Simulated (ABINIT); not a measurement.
# Neighbours in ZrSiS, shell by shell

ZrSiS, tetragonal, space group P4/nmm (No. 129); a = 3.558 Å and c = 8.116 Å. Cell and atoms were relaxed with PBE in ABINIT.

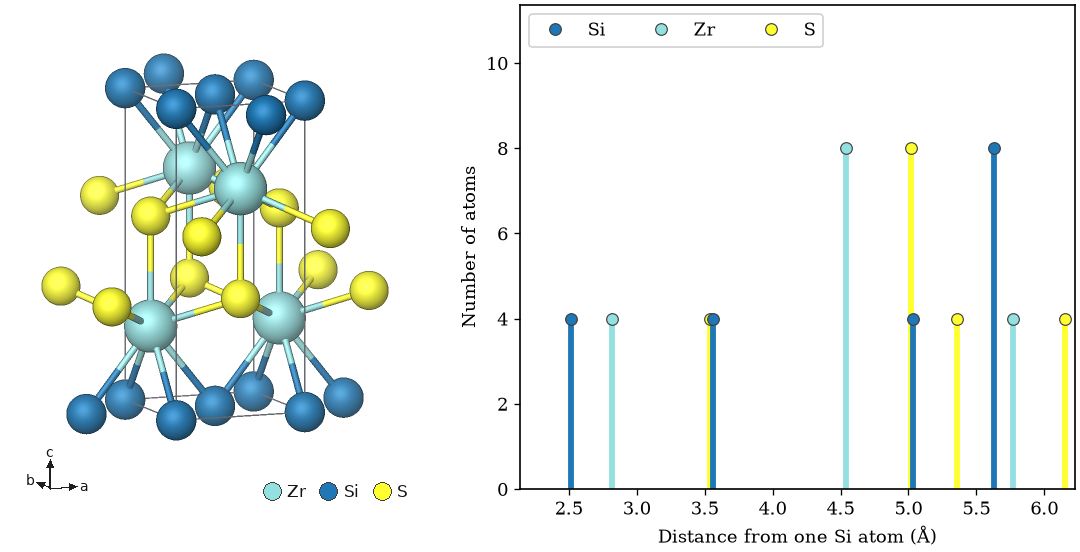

Counting outward from one Si, the atoms come in shells: 4 Si at 2.52 Å, 4 Zr at 2.82 Å, 4 S at 3.54 Å and 4 Si at 3.56 Å. A pair distribution function has its peaks at these distances, each broadened by the atoms' motion. The nearest atoms are Si themselves.

```
distance (Å)  element  atoms
       2.516       Si      4
       2.819       Zr      4
       3.543        S      4
       3.558       Si      4
       4.540       Zr      8
       5.021        S      8
       5.032       Si      4
       5.357        S      4
       5.626       Si      8
       5.768       Zr      4
       6.154        S      4
```

Cost of the run (ABINIT, relax cell and atoms, PBE, ZrSiS, 6 atoms, k-mesh 6×6×4, cutoff 544.2 eV): 8.4 min of wall time on 4 MPI ranks of Arm Neoverse V1, shared host.
